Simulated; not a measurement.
# Angle-resolved view of the (110) face of fcc Al (8-atom slab), part 3 of 3

Wanted: the bands by layer, the work function or ionisation potential, and valence spectra of the (110) face of fcc Al (8-atom slab).

From the literature, measured:
- Work function, clean Al(110): 4.28 eV (quoted literature experimental value). Quoted in “Microstructure, Corrosion and Mechanical Properties of TiC Particles/Al-5Mg Composite Fillers for Tungsten Arc Welding of 5083 Aluminum Alloy”, 2019, pmc:6766326.

DFT, PBEsol, plane-wave PAW, default files, scalar-relativistic.

So far, work function, upper face (eV): step 3 (relaxation) 4.18; step 4 (layer-resolved bands, DOS and potential) 4.18.

### Step 5. Core holes

System of this step: Al. The cell holds 32 atoms: 32 Al. Its edges and angles: a = 8.099 Å, b = 5.727 Å, c = 26.022 Å, α = 90.0°, β = 90.0°, γ = 90.0°. It derives from Al. How the cell was made: stoichiometric; both faces alike. Regions: L1, 4 atoms (4 Al); L2, 4 atoms (4 Al); L3, 4 atoms (4 Al); mid, 8 atoms (8 Al); rest, 12 atoms (12 Al). Vacuum lies along c.

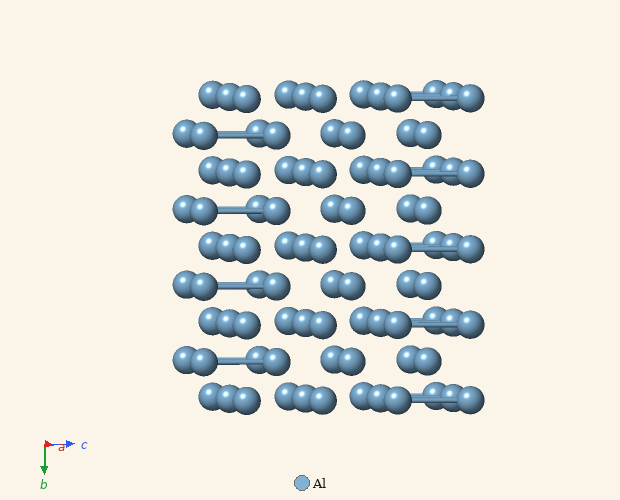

The cell of this step (aluminium light blue). 1×2×1 cells are drawn. Some periodic images of atoms are drawn too.

XPS shifts tell sites apart. Each chosen atom gets a core hole in a self-consistent pass of its own, in a cell repeated 2×2×1 to part the hole from its images.

Contents of input.yaml:

```yaml
crystal:
  lattice:
    - [8.09922, 0.0, 0.0]
    - [0.0, 5.7270133844, 0.0]
    - [0.0, 0.0, 26.0222734226]
  atoms:
    - { symbol: Al_h, position: [0.5, 0.0, 0.690595128] }
    - { symbol: Al, position: [0.5, 0.5, 0.690595128] }
    - { symbol: Al, position: [1.0, 0.0, 0.690595128] }
    - { symbol: Al, position: [1.0, 0.5, 0.690595128] }
    - { symbol: Al_h, position: [0.25, 0.25, 0.63985087] }
    - { symbol: Al, position: [0.25, 0.75, 0.63985087] }
    - { symbol: Al, position: [0.75, 0.25, 0.63985087] }
    - { symbol: Al, position: [0.75, 0.75, 0.63985087] }
    - { symbol: Al_h, position: [0.5, 0.0, 0.5832447512] }
    - { symbol: Al, position: [0.5, 0.5, 0.5832447512] }
    - { symbol: Al, position: [1.0, 0.0, 0.5832447512] }
    - { symbol: Al, position: [1.0, 0.5, 0.5832447512] }
    - { symbol: Al_h, position: [0.25, 0.25, 0.527510151] }
    - { symbol: Al, position: [0.25, 0.75, 0.527510151] }
    - { symbol: Al, position: [0.75, 0.25, 0.527510151] }
    - { symbol: Al, position: [0.75, 0.75, 0.527510151] }
    - { symbol: Al, position: [0.5, 0.0, 0.472489849] }
    - { symbol: Al, position: [0.5, 0.5, 0.472489849] }
    - { symbol: Al, position: [1.0, 0.0, 0.472489849] }
    - { symbol: Al, position: [1.0, 0.5, 0.472489849] }
    - { symbol: Al, position: [0.25, 0.25, 0.4167552488] }
    - { symbol: Al, position: [0.25, 0.75, 0.4167552488] }
    - { symbol: Al, position: [0.75, 0.25, 0.4167552488] }
    - { symbol: Al, position: [0.75, 0.75, 0.4167552488] }
    - { symbol: Al, position: [0.5, 0.0, 0.36014913] }
    - { symbol: Al, position: [0.5, 0.5, 0.36014913] }
    - { symbol: Al, position: [1.0, 0.0, 0.36014913] }
    - { symbol: Al, position: [1.0, 0.5, 0.36014913] }
    - { symbol: Al, position: [0.25, 0.25, 0.309404872] }
    - { symbol: Al, position: [0.25, 0.75, 0.309404872] }
    - { symbol: Al, position: [0.75, 0.25, 0.309404872] }
    - { symbol: Al, position: [0.75, 0.75, 0.309404872] }
kpoints:
  mp_grid: { grid: [6, 8, 1] }
scf:
  occupations: { method: fermi_dirac, width: 0.05 }
  n_extra_bands: 8
hamiltonian:
  xc: pbesol
  pseudopotentials: { kind: paw }
output:
  forces: true
  write_potential: true
  volumetric_format: []
  core_levels:
    shells: { Al_h: "2p" }
    counted_from: fermi_level
    add_spin: always
```

Command:

```sh
$ dft run input.yaml --threads 8 --pin off --max-ram 23552MiB --backend cpu --events-out ev --progress --plain --runs-dir out
```

Numbers of over 12 decimals in the logs are rounded to 6 here.

What it wrote:

```text
[...]
Crystal: 32 atoms, lattice volume = 1207.026 Å³
Basis set: ecut = 420 eV, 23655 PW (Γ), exchange–correlation on 120×80×360 points (8 copies of the dense FFT grid, shifted against one another)
Bands: 56, of which v1, the nominal top of the filled ones, is band 48 counted from 1 (47 counted from 0)
Symmetry: 1 space group operations
[...]
k-points: 26 of 48 (time reversal used)
[...]
SCF iter   1: F=—  HF=-16778.873243 eV  |F-HF|=—  |Δ(HF+E_count)|=         —  Δρ=1.22e-3  dr2=7.53e-2  ethr=1.77e-3  ⟨swp⟩=9.8  Hψ=9153  notcnv=0
[...]
SCF iter   6: F=-16778.877767 eV  HF=-16778.877767 eV  |F-HF|=3.06e-8  |Δ(HF+E_count)|=   2.85e-7  Δρ=1.50e-6  dr2=7.09e-8  ethr=1.04e-10  ⟨swp⟩=23.0  Hψ=16735  notcnv=0
SCF 1 converged in 6 iterations: F = -16778.877767 eV  dr2 = 7.09e-8
[...]
── core hole 1/4: 2p of Al_h 0 ──
── 2p of Al_h 0: 72.645 eV over the cell without the hole, in 10 iterations ──
── core hole 2/4: 2p of Al_h 4 ──
── 2p of Al_h 4: 72.746 eV over the cell without the hole, in 11 iterations ──
── core hole 3/4: 2p of Al_h 8 ──
── 2p of Al_h 8: 72.692 eV over the cell without the hole, in 10 iterations ──
── core hole 4/4: 2p of Al_h 12 ──
── 2p of Al_h 12: 72.714 eV over the cell without the hole, in 10 iterations ──
SCF converged after 6 iterations
Free energy (F): -16778.877767 eV
[...]
Internal energy: -16778.748362 eV  (E = F + TS)
E sigma→0 (E₀):  -16778.813064 eV
Entropy (-TS):   -0.129405 eV (-4.044 meV/atom)
Fermi energy:    1.131192 eV
[...]
--- Forces (eV/Å), atoms counted from 1 ---
  atom   1  Al_h     0.00000057    -0.00000078    -0.02761751
  atom   2  Al       0.00000012     0.00000076    -0.02761759
  atom   3  Al      -0.00000010     0.00000027    -0.02761901
  atom   4  Al       0.00000019    -0.00000037    -0.02761921
  atom   5  Al_h    -0.00000192     0.00000071    -0.04825523
  atom   6  Al      -0.00000070    -0.00000076    -0.04825483
  atom   7  Al       0.00000120    -0.00000015    -0.04825579
  atom   8  Al       0.00000037     0.00000010    -0.04825544
  atom   9  Al_h     0.00000100    -0.00000037    -0.12058127
  atom  10  Al       0.00000046     0.00000035    -0.12058125
  atom  11  Al      -0.00000037     0.00000088    -0.12057922
  atom  12  Al      -0.00000019    -0.00000089    -0.12057918
  atom  13  Al_h    -0.00000015     0.00000035     0.11818464
  atom  14  Al       0.00000055    -0.00000037     0.11818445
  atom  15  Al      -0.00000062    -0.00000005     0.11818562
  atom  16  Al      -0.00000096     0.00000006     0.11818531
  atom  17  Al       0.00000067    -0.00000014    -0.11819078
  atom  18  Al      -0.00000052     0.00000017    -0.11819077
  atom  19  Al       0.00000016     0.00000022    -0.11819175
  atom  20  Al       0.00000111    -0.00000022    -0.11819183
  atom  21  Al      -0.00000068     0.00000183     0.12058760
  atom  22  Al      -0.00000037    -0.00000180     0.12058754
  atom  23  Al      -0.00000008    -0.00000114     0.12058747
  atom  24  Al      -0.00000032     0.00000115     0.12058785
  atom  25  Al       0.00000142    -0.00000008     0.04825947
  atom  26  Al      -0.00000130     0.00000012     0.04825955
  atom  27  Al      -0.00000061     0.00000026     0.04826033
  atom  28  Al       0.00000208    -0.00000023     0.04826058
  atom  29  Al       0.00000008     0.00000161     0.02761257
  atom  30  Al       0.00000009    -0.00000159     0.02761264
  atom  31  Al      -0.00000053    -0.00000120     0.02761238
  atom  32  Al      -0.00000071     0.00000130     0.02761220
  max |Σ_I F_I| component: 4.53e-7 eV/Å
--- Band table (eV; the first three rows and the last of 26) ---
  k-point 0: bands = [... 44 lower, 0.2182, 0.2792, 0.2792, 0.5781, 0.8120, 0.8120, 1.5330, 1.8240, ... 4 higher]
  k-point 1: bands = [... 44 lower, 0.1213, 0.2825, 0.6448, 1.0919, 1.0931, 1.0931, 1.5065, 1.5960, ... 4 higher]
  k-point 2: bands = [... 44 lower, 0.4473, 0.4757, 0.7542, 0.8421, 0.8752, 1.1833, 1.1833, 1.4799, ... 4 higher]
  k-point 25: bands = [... 44 lower, 1.0038, 1.0038, 1.0038, 1.0038, 1.8428, 1.8428, 1.8428, 1.8428, ... 4 higher]
--- Core levels from the Fermi level (as output.core_levels.counted_from types it; a hole's nearest image at 5.7 Å) ---
  the holes have spin, as output.core_levels.add_spin types it
  atom         alike  shell      binding/eV   shift/eV difference/eV images/eV   SCF
  Al_h 0           1     2p          72.645     +0.000        72.645         –    10
  Al_h 4           1     2p          72.746     +0.101        72.746         –    11
  Al_h 8           1     2p          72.692     +0.046        72.692         –    10
  Al_h 12          1     2p          72.714     +0.068        72.714         –    10
  the dataset of Al_h with a 2p hole: scattering error 0.001 eV (0.004 eV in the local channel); free atom: scalar-relativistic, large and small components
  the two lines of Al_h's 2p: 2p1/2 +0.276 eV and 2p3/2 -0.138 eV off its levels, 1 : 2 in strength
```

Run time: 5.5 min. Hardware: 8 threads of Arm Neoverse V1, shared host; peak memory 4.6 GiB.

This step gave:

```yaml
free_energy: -16778.8778 eV
energy_at_zero_smearing: -16778.8131 eV
smearing_term_ts: 0.1294 eV
fermi_energy: 1.131 eV
symmetry_operations: 1
work_function_upper_face: 4.192 eV
work_function_lower_face: 4.192 eV
```

Each level is the free energy with the hole less that without it. The electron goes to the Fermi level, so the difference is a binding energy from E_F. The hole's nearest image is 5.7 Å away.

```
atom   region  shell  level (eV)  shift (eV)   j lines (eV)  doubts
 Al1  layer 1     2p       72.65       -0.07  72.92 / 72.51       -
 Al5  layer 2     2p       72.75       +0.03  73.02 / 72.61       -
 Al9  layer 3     2p       72.69       -0.02  72.97 / 72.55       -
Al13   middle     2p       72.71       +0.00  72.99 / 72.58       -
```

Levels of p, d and f shells are means over their two j lines, weighted by degeneracy; the splitting comes from the atom's own solve. Shifts count from the last listed atom of each element.

The Al 2p lines of the listed atoms alone (other atoms of the cell aren't counted), as Gaussians 0.3 eV wide, no depth weighting. Intensity against Al 2p level; read off at these points:

| Al 2p level (eV) | intensity (%) |
| --- | --- |
| 71.80 | 0 |
| 72.00 | 0.0130 |
| 72.20 | 2.46 |
| 72.40 | 47.7 |
| 72.57 | 99.8 |
| 72.60 | 96.4 |
| 72.80 | 40.4 |
| 72.96 | 50.5 |
| 73.00 | 49.4 |
| 73.20 | 11.9 |
| 73.40 | 0.292 |
| 73.60 | 6.7e-4 |

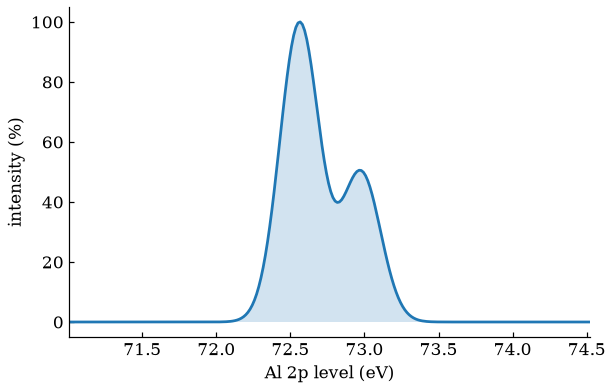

Intensity against Al 2p level.

### Step 6. Outcome

* work function: 4.18 eV
* Al core shifts among the listed atoms, from the last listed one: -0.07 to +0.03 eV

**Reading.** The Fermi level of the (110) face of fcc Al (8-atom slab) lies 4.18 eV below the vacuum. No level with weight over 0.3 between −3.0 and 2.5 eV at the labelled points has over 36 % of its weight in the top region and under 6 % in the middle, the test used here for a surface state; levels near these limits can still be surface states of a thicker slab. Core shifts: Al -0.07 to +0.03 eV. At 21.2 eV the valence spectrum has its highest listed peaks within 10.8 eV at 0.2 eV (Al 3s), 0.7 eV (Al 3s), 2.1 eV (Al 3s), 3.0 eV (Al 3s) and 4.3 eV (Al 3s). At 1486.7 eV the valence spectrum has its highest listed peaks within 12.2 eV at 0.7 eV (Al 3s), 2.1 eV (Al 3s), 3.0 eV (Al 3s), 4.3 eV (Al 3s) and 6.5 eV (Al 3s). The shell named is the one with most of the intensity, cross sections included, not always the one with most states there. In the main run, from 1486.7 eV towards hard X-rays the Al 3s share grows by 10 points, as its cross section falls more slowly with photon energy than those of the shells it gains on. Against experiment, the work function is 4.18 eV here and 4.28 eV measured (quoted in “Microstructure, Corrosion and Mechanical Properties of TiC Particles/Al-5Mg Composite Fillers for Tungsten Arc Welding of 5083 Aluminum Alloy”, 2019, pmc:6766326), 0.10 eV lower in the calculation. Small or evenly spaced maxima in the DOS and spectra can be ripples of the k-mesh or the slab's few quantum-well levels. The slab's own atoms span 9.9 Å, so bulk bands appear as a few quantum-well levels, and states of the two faces can mix.

[Logs are printed without paths, hosts, clocks, repeated set-up lines and the standing remarks that a program may print on its own settings, such as how far it seeks lower states.]

[Hosts, paths, dates, database ids (printed as entryN), source tags and the programs' standing remarks are cut or masked in the printed files.]

[Maps of the electrostatic potential energy from the program leave out the sawtooth potential of an applied field or a dipole correction, so their vacuum need not be flat; work functions include it.]
